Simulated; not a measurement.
**Mg3Zr: energies, forces and stress near the listed structure**

Aim: see how energy, forces, stress and gap of Mg3Zr answer to moves of single atoms, random distortions, other functionals. Nothing is relaxed unless a step says so.

Program: an electronic-structure code. Level of theory: DFT PBEsol, scalar-relativistic, plane waves, PAW. These are calculated values, not measurements.

1 further run of the same task is left out (it didn't finish).

### 1 The system as given

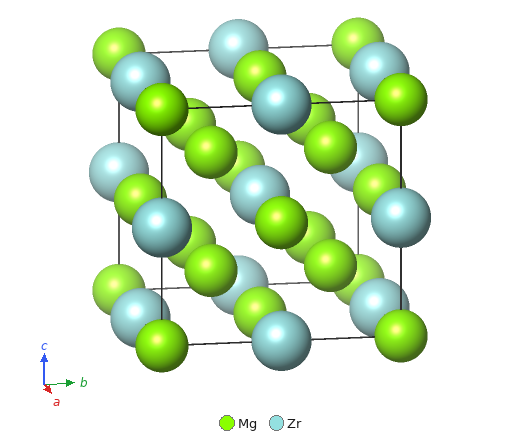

Start, viewed slightly off an axis; magnesium green, zirconium light teal. Atoms on the faces are drawn again on the opposite ones. The cell drawn here is the conventional one.

Coordinates:

```
Mg Zr
1.0
     0.00000    3.52558    3.52558
     3.52558    0.00000    3.52558
     3.52558    3.52558    0.00000
Mg Zr
3 1
Direct
  0.00000 0.00000 0.00000
  0.25000 0.25000 0.25000
  0.75000 0.75000 0.75000
  0.50000 0.50000 0.50000
```

The structure comes from the Materials Project (structure only).

### 2 Another functional, on a distorted cell: r2SCAN

What differs from the listed cell: strain xx, yy, zz, yz, xz, xy = +2.0, +2.0, +2.0, +0.0, +0.0, +0.0 %.

The input, input.yaml:

```yaml
crystal:
  lattice:
    - [0.0, 3.5961621116, 3.5961621116]
    - [3.5961621116, 0.0, 3.5961621116]
    - [3.5961621116, 3.5961621116, 0.0]
  atoms:
    - { symbol: Mg, position: [0.0, 0.0, 0.0] }
    - { symbol: Mg, position: [0.25, 0.25, 0.25] }
    - { symbol: Mg, position: [0.75, 0.75, 0.75] }
    - { symbol: Zr, position: [0.5, 0.5, 0.5] }
basis:
  ecutwfc: 500
kpoints:
  mp_grid: { grid: [10, 10, 10] }
hamiltonian:
  xc: r2scan
scf:
  occupations: { method: gaussian, width: 0.1 }
output:
  forces: true
  stress: true
  eigenvalues: true
```

Launch:

```
$ dft run input.yaml --threads 1 --pin off --max-ram 1331MiB --backend cpu --events-out ev --progress --plain --runs-dir out
```

The program printed, shortened:

```text
Warning: RAYON_NUM_THREADS=1 ignored (pool sized by the plan → 1); use --threads N
[...]
Pseudopotentials: kind: paw
Pseudopotential: Mg, paw, valence charge 10, recommended cutoff 500 eV (meta_gga), Mg.paw
Pseudopotential: Zr, paw, valence charge 12, recommended cutoff 500 eV (meta_gga), Zr.paw
Functional definition: r2SCAN
[...]
Crystal: 4 atoms, lattice volume = 93.014 Å³
Basis set: ecut = 500 eV, 2397 PW (Γ), exchange–correlation on 160×160×160 points (64 copies of the dense FFT grid, shifted against one another)
Bands: 26, of which v1, the nominal top of the filled ones, is band 21 counted from 1 (20 counted from 0)
Symmetry: 48 space group operations
Space group: Fm-3m (ITA 225), of the structure as read, at distance tolerance 4.5e-5 Å
k-points: 47 of 1000
[...]
SCF iter   1: F=—  HF=-9973.723532 eV  |F-HF|=—  |Δ(HF+E_count)|=         —  Δρ=8.39e-3  dr2=8.13e-2  dr2_τ=3.59e-3  ethr=1.77e-3  ⟨swp⟩=5.2  Hψ=4527  notcnv=0
[...]
SCF iter   7: F=-9973.742372 eV  HF=-9973.742372 eV  |F-HF|=7.64e-11  |Δ(HF+E_count)|=   2.32e-7  Δρ=3.43e-6  dr2=1.49e-8  dr2_τ=7.44e-10  ethr=2.38e-10  ⟨swp⟩=6.4  Hψ=4679  notcnv=0
[...]
SCF converged after 7 iterations
Free energy (F): -9973.742372 eV
[...]
E sigma→0 (E₀):  -9973.736701 eV
Entropy (-TS):   -0.011343 eV (-2.836 meV/atom)
Fermi energy:    7.603314 eV
[...]
--- Forces (eV/Å), atoms counted from 1 ---
  atom   1  Mg    -0.00000000     0.00000000    -0.00000000
  atom   2  Mg    -0.00000000     0.00000000    -0.00000000
  atom   3  Mg    -0.00000000    -0.00000000    -0.00000000
  atom   4  Zr     0.00000000    -0.00000000    -0.00000000
[...]
--- Stress (GPa, compression-positive) ---
       -3.272291       0.000000      -0.000000
       -0.000000      -3.272291      -0.000000
       -0.000000       0.000000      -3.272291
  P = ⅓ Tr σ = -3.2723 GPa (-32.723 kbar)
--- Band table (eV; the first three rows and the last of 47) ---
  k-point 0: bands = ["-71.1515", "-70.7686", "-70.7681", "-43.6986", "-36.2477", "-36.2477", "-36.2477", "-35.8702", "-35.8702", "-35.8702", "-35.8662", "-35.8662", "-35.8662", "-21.0196", "-21.0196", "-21.0196", "0.6250", "6.4379", "6.4379", "6.4379", "7.7486", "7.7486", "9.5951", [...]
[...]
```

It took 6.2 s on 1 thread of an x86-64 CPU, shared host; peak memory 0.87 GiB.

### 3 Variant: hubbard.sites [{species: Zr, l: d, u_eff: 2.0}], hubbard.double_counting amf, mixing.algorithm anderson, mixing.beta 0.1

input.yaml: that of step 2 with these lines changed.

```diff
@@ -16,7 +16,9 @@
   xc: r2scan
+  hubbard: { sites: [{ species: Zr, l: d, u_eff: 2.0 }], double_counting: amf }
 scf:
   occupations: { method: gaussian, width: 0.1 }
+  mixing: { algorithm: anderson, beta: 0.1 }
 output:
   forces: true
+  eigenvalues: true
   stress: true
-  eigenvalues: true
```

Launch:

```
$ dft run input.yaml --threads 1 --pin off --max-ram 1331MiB --backend cpu --events-out ev --progress --plain --runs-dir out
```

The program printed, shortened:

```text
Warning: RAYON_NUM_THREADS=1 ignored (pool sized by the plan → 1); use --threads N
Mg: projections on atomic orbitals take those of the free atom [He] 2s2 2p6 3s2, of charge +0.00 (hamiltonian.pseudopotentials.projection_atoms); the dataset's partial waves leave at most 2.0e-8 of an orbital's norm unspanned inside its sphere
Zr: projections on atomic orbitals take those of the free atom [Ar 3d10] 4s2 4p6 4d2 5s2, of charge +0.00 (hamiltonian.pseudopotentials.projection_atoms); the dataset's partial waves leave at most 4.4e-6 of an orbital's norm unspanned inside its sphere
[...]
Pseudopotentials: kind: paw
Pseudopotential: Mg, paw, valence charge 10, recommended cutoff 500 eV (meta_gga), Mg.paw
Pseudopotential: Zr, paw, valence charge 12, recommended cutoff 500 eV (meta_gga), Zr.paw
Functional definition: r2SCAN
[...]
Crystal: 4 atoms, lattice volume = 93.014 Å³
[...]
Stability not checked: this state was not tested for a lower state beside it, because the mixer in use, unlike msr1, does not test its closes by its own steps (another_mixer; see scf.mixing.algorithm and scf.lower_state_search)
Free energy (F): -9973.748633 eV
[...]
E sigma→0 (E₀):  -9973.743311 eV
Entropy (-TS):   -0.010645 eV (-2.661 meV/atom)
Fermi energy:    7.598454 eV
[...]
DFT+U double counting: amf (around mean field; hamiltonian.hubbard.double_counting)
--- Forces (eV/Å), atoms counted from 1 ---
  atom   1  Mg    -0.00000000    -0.00000000    -0.00000000
  atom   2  Mg    -0.00000000    -0.00000000    -0.00000000
  atom   3  Mg    -0.00000000     0.00000000     0.00000000
  atom   4  Zr     0.00000000     0.00000000     0.00000000
[...]
--- Stress (GPa, compression-positive) ---
       -3.187917       0.000000       0.000000
        0.000000      -3.187917       0.000000
        0.000000       0.000000      -3.187917
  P = ⅓ Tr σ = -3.1879 GPa (-31.879 kbar)
--- Band table (eV; the first three rows and the last of 47) ---
[... band rows left out ...]
[...]
Occupation matrices written to <dir>
```

It took 11 s on 1 thread of an x86-64 CPU, shared host; peak memory 0.95 GiB.

```csv
run,ending,energy change,pressure (GPa),gap (eV),force (eV/Å),cycles,time
step 2,converged,0,-3.3,0.00,0.00,7,6.2 s
variant,converged,-1.6 meV/atom (U changed: no physical gain or loss),-3.2,0.00,0.00,15,11 s
```

Changing the Hubbard U and mixing moves the energy by -1.6 meV/atom. The U term adds an energy of its own, so the shift says nothing about which run is better. Cost: 15 SCF cycles against 7, 11 s against 6.2 s.

### 4 Random moves and strain, cell strained

The change: strain xx, yy, zz, yz, xz, xy = -1.0, +2.2, -3.6, -2.8, -0.3, -0.8 %; atoms moved by 0.15 Å root mean square, at most 0.20 Å.

The input, input.yaml:

```yaml
crystal:
  lattice:
    - [-0.0376884502, 3.5027694974, 3.2975102298]
    - [3.4809109014, -0.1278727866, 3.3876945662]
    - [3.4632477456, 3.575290678, -0.1102096308]
  atoms:
    - { symbol: Mg, position: [0.0296504405, -0.0240712167, -0.0073221995] }
    - { symbol: Mg, position: [0.2034076663, 0.2809495175, 0.2653379018] }
    - { symbol: Mg, position: [0.7614732895, 0.7401718299, 0.72505375] }
    - { symbol: Zr, position: [0.5054671855, 0.502948451, 0.5169348022] }
basis:
  ecutwfc: 420
kpoints:
  mp_grid: { grid: [10, 10, 10] }
hamiltonian:
  xc: pbesol
scf:
  occupations: { method: gaussian, width: 0.1 }
output:
  forces: true
  stress: true
  eigenvalues: true
```

Launch:

```
$ dft run input.yaml --threads 1 --pin off --max-ram 1331MiB --backend cpu --events-out ev --progress --plain --runs-dir out
```

The program printed, shortened:

```text
Warning: RAYON_NUM_THREADS=1 ignored (pool sized by the plan → 1); use --threads N
[...]
Pseudopotentials: kind: paw
Pseudopotential: Mg, paw, valence charge 10, recommended cutoff 420 eV (normal), Mg.paw
Pseudopotential: Zr, paw, valence charge 12, recommended cutoff 420 eV (normal), Zr.paw
Functional definition: PBEsol
[...]
Crystal: 4 atoms, lattice volume = 85.394 Å³
Basis set: ecut = 420 eV, 1675 PW (Γ), exchange–correlation on 72×72×72 points (8 copies of the dense FFT grid, shifted against one another)
Bands: 26, of which v1, the nominal top of the filled ones, is band 21 counted from 1 (20 counted from 0)
Symmetry: 1 space group operations
Space group: P1 (ITA 1), of the structure as read, at distance tolerance 4.4e-5 Å
k-points: 504 of 1000 (time reversal used)
[...]
SCF iter   1: F=—  HF=-9863.932190 eV  |F-HF|=—  |Δ(HF+E_count)|=         —  Δρ=2.75e-3  dr2=4.37e-3  ethr=1.77e-3  ⟨swp⟩=5.5  Hψ=52819  notcnv=0
[...]
SCF iter   7: F=-9863.928683 eV  HF=-9863.928683 eV  |F-HF|=4.09e-8  |Δ(HF+E_count)|=   3.71e-7  Δρ=8.25e-6  dr2=2.29e-8  ethr=2.38e-10  ⟨swp⟩=4.5  Hψ=46920  notcnv=0
[...]
SCF converged after 7 iterations
Free energy (F): -9863.928683 eV
[...]
E sigma→0 (E₀):  -9863.923357 eV
Entropy (-TS):   -0.010651 eV (-2.663 meV/atom)
Fermi energy:    8.340244 eV
[...]
--- Forces (eV/Å), atoms counted from 1 ---
  atom   1  Mg     0.42534875    -0.45572818    -0.01644473
  atom   2  Mg    -0.87206520     0.88281674     0.38856077
  atom   3  Mg     0.79106236     0.69341826     0.35338453
  atom   4  Zr    -0.34434734    -1.12050136    -0.72549935
[...]
--- Stress (GPa, compression-positive) ---
        1.502142       0.524128       0.137931
        0.524128       0.428236       4.690227
        0.137931       4.690227       2.401647
  P = ⅓ Tr σ = 1.4440 GPa (14.440 kbar)
--- Band table (eV; the first three rows and the last of 504) ---
[... band rows left out ...]
[...]
```

It took 41 s on 1 thread of an x86-64 CPU, shared host; peak memory 1.3 GiB.

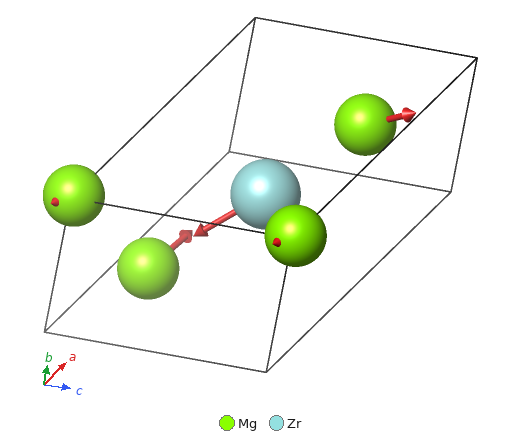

The distorted cell with the forces as red arrows; the longest stands for 1.38 eV/Å.

### 5 A single atom displaced

The change: atom 4 (Zr) moved by 0.09 Å.

The input, input.yaml:

```yaml
crystal:
  lattice:
    - [0.0, 3.52558, 3.52558]
    - [3.52558, 0.0, 3.52558]
    - [3.52558, 3.52558, 0.0]
  atoms:
    - { symbol: Mg, position: [0.0, 0.0, 0.0] }
    - { symbol: Mg, position: [0.25, 0.25, 0.25] }
    - { symbol: Mg, position: [0.75, 0.75, 0.75] }
    - { symbol: Zr, position: [0.4872361427, 0.5127638573, 0.5127638573] }
basis:
  ecutwfc: 420
kpoints:
  mp_grid: { grid: [10, 10, 10] }
hamiltonian:
  xc: pbesol
scf:
  occupations: { method: gaussian, width: 0.1 }
output:
  forces: true
  stress: true
  eigenvalues: true
```

Launch:

```
$ dft run input.yaml --threads 1 --pin off --max-ram 1331MiB --backend cpu --events-out ev --progress --plain --runs-dir out
```

The program printed, shortened:

```text
Warning: RAYON_NUM_THREADS=1 ignored (pool sized by the plan → 1); use --threads N
[...]
Pseudopotentials: kind: paw
Pseudopotential: Mg, paw, valence charge 10, recommended cutoff 420 eV (normal), Mg.paw
Pseudopotential: Zr, paw, valence charge 12, recommended cutoff 420 eV (normal), Zr.paw
Functional definition: PBEsol
[...]
Crystal: 4 atoms, lattice volume = 87.644 Å³
Basis set: ecut = 420 eV, 1687 PW (Γ), exchange–correlation on 72×72×72 points (8 copies of the dense FFT grid, shifted against one another)
Bands: 26, of which v1, the nominal top of the filled ones, is band 21 counted from 1 (20 counted from 0)
Symmetry: 8 space group operations
Space group: I4mm (ITA 107), of the structure as read, at distance tolerance 4.4e-5 Å
k-points: 102 of 1000 (time reversal used)
[...]
SCF iter   1: F=—  HF=-9864.274136 eV  |F-HF|=—  |Δ(HF+E_count)|=         —  Δρ=2.38e-3  dr2=2.46e-3  ethr=1.77e-3  ⟨swp⟩=5.4  Hψ=10614  notcnv=0
[...]
SCF iter   6: F=-9864.271253 eV  HF=-9864.271253 eV  |F-HF|=7.90e-8  |Δ(HF+E_count)|=   4.45e-7  Δρ=1.21e-5  dr2=8.13e-8  ethr=2.38e-10  ⟨swp⟩=3.2  Hψ=11200  notcnv=0
[...]
SCF converged after 6 iterations
Free energy (F): -9864.271253 eV
[...]
E sigma→0 (E₀):  -9864.265158 eV
Entropy (-TS):   -0.012190 eV (-3.048 meV/atom)
Fermi energy:    8.104668 eV
[...]
--- Forces (eV/Å), atoms counted from 1 ---
  atom   1  Mg     0.03000483     0.00000000     0.00000000
  atom   2  Mg     0.23873498     0.00000000    -0.00000000
  atom   3  Mg     0.23873498     0.00000000     0.00000000
  atom   4  Zr    -0.50748725     0.00000000    -0.00000000
[...]
--- Stress (GPa, compression-positive) ---
       -1.345565       0.000000       0.000000
        0.000000      -1.314131      -0.000000
        0.000000      -0.000000      -1.314131
  P = ⅓ Tr σ = -1.3246 GPa (-13.246 kbar)
--- Band table (eV; the first three rows and the last of 102) ---
[... band rows left out ...]
[...]
```

Wall time 8.6 s (1 thread of an x86-64 CPU, shared host); peak memory 0.68 GiB.

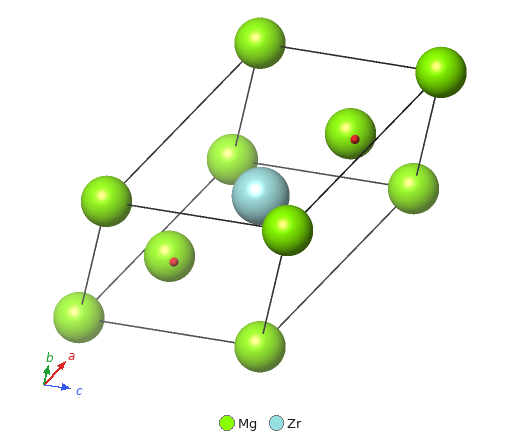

The distorted cell with the forces as red arrows; the longest stands for 0.51 eV/Å.

### 6 One atom moved

The change: atom 1 (Mg) moved by 0.15 Å.

input.yaml: that of step 5 with these lines changed.

```diff
@@ -6,6 +6,6 @@
   atoms:
-    - { symbol: Mg, position: [0.0, 0.0, 0.0] }
+    - { symbol: Mg, position: [-0.0367641636, 0.0100111187, 0.0128475315] }
     - { symbol: Mg, position: [0.25, 0.25, 0.25] }
     - { symbol: Mg, position: [0.75, 0.75, 0.75] }
-    - { symbol: Zr, position: [0.4872361427, 0.5127638573, 0.5127638573] }
+    - { symbol: Zr, position: [0.5, 0.5, 0.5] }
 basis:
```

Launch:

```
$ dft run input.yaml --threads 1 --pin off --max-ram 1331MiB --backend cpu --events-out ev --progress --plain --runs-dir out
```

The program printed, shortened:

```text
Warning: RAYON_NUM_THREADS=1 ignored (pool sized by the plan → 1); use --threads N
[...]
Pseudopotentials: kind: paw
Pseudopotential: Mg, paw, valence charge 10, recommended cutoff 420 eV (normal), Mg.paw
Pseudopotential: Zr, paw, valence charge 12, recommended cutoff 420 eV (normal), Zr.paw
Functional definition: PBEsol
[...]
Crystal: 4 atoms, lattice volume = 87.644 Å³
Basis set: ecut = 420 eV, 1687 PW (Γ), exchange–correlation on 72×72×72 points (8 copies of the dense FFT grid, shifted against one another)
Bands: 26, of which v1, the nominal top of the filled ones, is band 21 counted from 1 (20 counted from 0)
Symmetry: 1 space group operations
Space group: P1 (ITA 1), of the structure as read, at distance tolerance 4.4e-5 Å
k-points: 504 of 1000 (time reversal used)
[...]
SCF iter   1: F=—  HF=-9864.260711 eV  |F-HF|=—  |Δ(HF+E_count)|=         —  Δρ=2.37e-3  dr2=2.86e-3  ethr=1.77e-3  ⟨swp⟩=5.4  Hψ=52625  notcnv=0
[...]
SCF iter   7: F=-9864.257705 eV  HF=-9864.257705 eV  |F-HF|=2.93e-8  |Δ(HF+E_count)|=   2.83e-7  Δρ=7.27e-6  dr2=1.69e-8  ethr=2.38e-10  ⟨swp⟩=4.2  Hψ=44016  notcnv=0
[...]
SCF converged after 7 iterations
Free energy (F): -9864.257705 eV
[...]
E sigma→0 (E₀):  -9864.251589 eV
Entropy (-TS):   -0.012233 eV (-3.058 meV/atom)
Fermi energy:    8.102853 eV
[...]
--- Forces (eV/Å), atoms counted from 1 ---
  atom   1  Mg    -0.26330266     0.27534203     0.30752421
  atom   2  Mg     0.14558385    -0.14977472    -0.16138729
  atom   3  Mg     0.09189035    -0.09843719    -0.11544262
  atom   4  Zr     0.02583051    -0.02713223    -0.03069665
[...]
--- Stress (GPa, compression-positive) ---
       -1.257513      -0.096408      -0.107421
       -0.096408      -1.257736       0.112241
       -0.107421       0.112241      -1.258287
  P = ⅓ Tr σ = -1.2578 GPa (-12.578 kbar)
--- Band table (eV; the first three rows and the last of 504) ---
[... band rows left out ...]
[...]
```

Run time: 44 s. Hardware: 1 thread of an x86-64 CPU, shared host; peak memory 1.3 GiB.

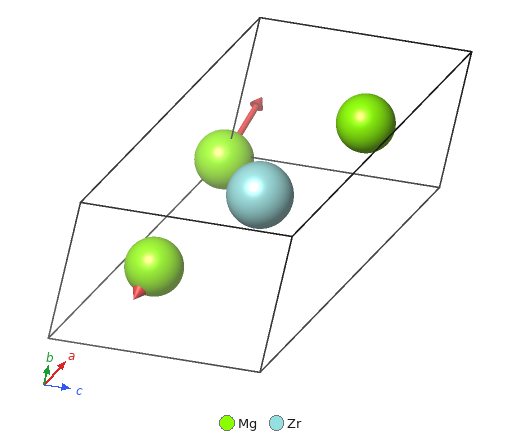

The distorted cell with the forces as red arrows; the longest stands for 0.49 eV/Å.

### 7 A single atom displaced

The change: atom 2 (Mg) moved by 0.38 Å.

input.yaml: that of step 6 with these lines changed.

```diff
@@ -6,4 +6,4 @@
   atoms:
-    - { symbol: Mg, position: [-0.0367641636, 0.0100111187, 0.0128475315] }
-    - { symbol: Mg, position: [0.25, 0.25, 0.25] }
+    - { symbol: Mg, position: [0.0, 0.0, 0.0] }
+    - { symbol: Mg, position: [0.3031827387, 0.3031827387, 0.1968172613] }
     - { symbol: Mg, position: [0.75, 0.75, 0.75] }
@@ -22 +22,2 @@
   eigenvalues: true
+  populations: true
```

Launch:

```
$ dft run input.yaml --threads 1 --pin off --max-ram 1331MiB --backend cpu --events-out ev --progress --plain --runs-dir out
```

The program printed, shortened:

```text
Warning: RAYON_NUM_THREADS=1 ignored (pool sized by the plan → 1); use --threads N
[...]
Pseudopotentials: kind: paw
Pseudopotential: Mg, paw, valence charge 10, recommended cutoff 420 eV (normal), Mg.paw
Pseudopotential: Zr, paw, valence charge 12, recommended cutoff 420 eV (normal), Zr.paw
Functional definition: PBEsol
[...]
Crystal: 4 atoms, lattice volume = 87.644 Å³
Basis set: ecut = 420 eV, 1687 PW (Γ), exchange–correlation on 72×72×72 points (8 copies of the dense FFT grid, shifted against one another)
Bands: 26, of which v1, the nominal top of the filled ones, is band 21 counted from 1 (20 counted from 0)
Symmetry: 4 space group operations
Space group: Imm2 (ITA 44), of the structure as read, at distance tolerance 4.4e-5 Å
k-points: 171 of 1000 (time reversal used)
[...]
SCF converged after 7 iterations
Free energy (F): -9864.001898 eV
[...]
E sigma→0 (E₀):  -9863.996148 eV
Entropy (-TS):   -0.011500 eV (-2.875 meV/atom)
Fermi energy:    8.079268 eV
[...]
--- Forces (eV/Å), atoms counted from 1 ---
  atom   1  Mg    -0.00000000    -0.00000000     0.51416452
  atom   2  Mg     0.00000000     0.00000000    -1.54293391
  atom   3  Mg    -0.00000000    -0.00000000     0.08663652
  atom   4  Zr     0.00000000    -0.00000000     0.94213373
[...]
--- Stress (GPa, compression-positive) ---
        0.171002       1.194956      -0.000000
        1.194956       0.171002       0.000000
       -0.000000       0.000000      -1.124339
  P = ⅓ Tr σ = -0.2608 GPa (-2.608 kbar)
--- Band table (eV; the first three rows and the last of 171) ---
[... band rows left out ...]
[...]
--- Löwdin populations: 4 sites ---
  site symbol       q [e]
     0     Mg      9.0946
     1     Mg      9.1510
     2     Mg      9.1510
     3     Zr     13.2480
  spilling = 0.032273 (of n_electrons = 42.000000)
```

Run time: 18 s. Hardware: 1 thread of an x86-64 CPU, shared host; peak memory 0.77 GiB.

Site by site:

```csv
atom,Löwdin electrons
Mg1,9.09
Mg2,9.15
Mg3,9.15
Zr4,13.25
```

The Löwdin counts miss 1.36 of the 42 electrons, which the atomic orbitals do not span, so they are no charges.

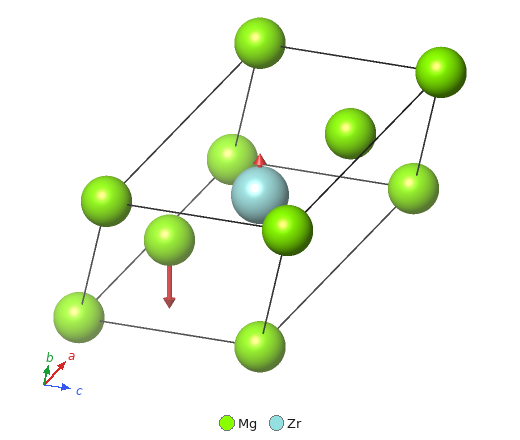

The distorted cell with the forces as red arrows; the longest stands for 1.54 eV/Å.

### 8 All points side by side

| step | case | energy (meV/atom) | pressure (GPa) | largest force (eV/Å) | gap on the mesh (eV) |
| --- | --- | --- | --- | --- | --- |
| 2 | another functional, on a distorted cell: r2SCAN | n/a | -3.3 | 0.00 | 0.00 |
| 4 | random moves and strain, cell strained | +0.0 | 1.4 | 1.38 | 0.00 |
| 5 | a single atom displaced | -85.5 | -1.3 | 0.51 | 0.00 |
| 6 | one atom moved | -82.1 | -1.3 | 0.49 | 0.00 |
| 7 | a single atom displaced | -18.2 | -0.3 | 1.54 | 0.00 |

Energies are counted from step 4, with the smearing taken to zero. Other atoms or functionals have another zero of energy (n/a). A gap of 0.00 means none on the mesh at this level.

In words: Among the distorted cells of the listed formula and level the largest force, 1.54 eV/Å, acts on Mg2 in step 7. The distorted cells of the listed formula and level show no gap on the mesh.
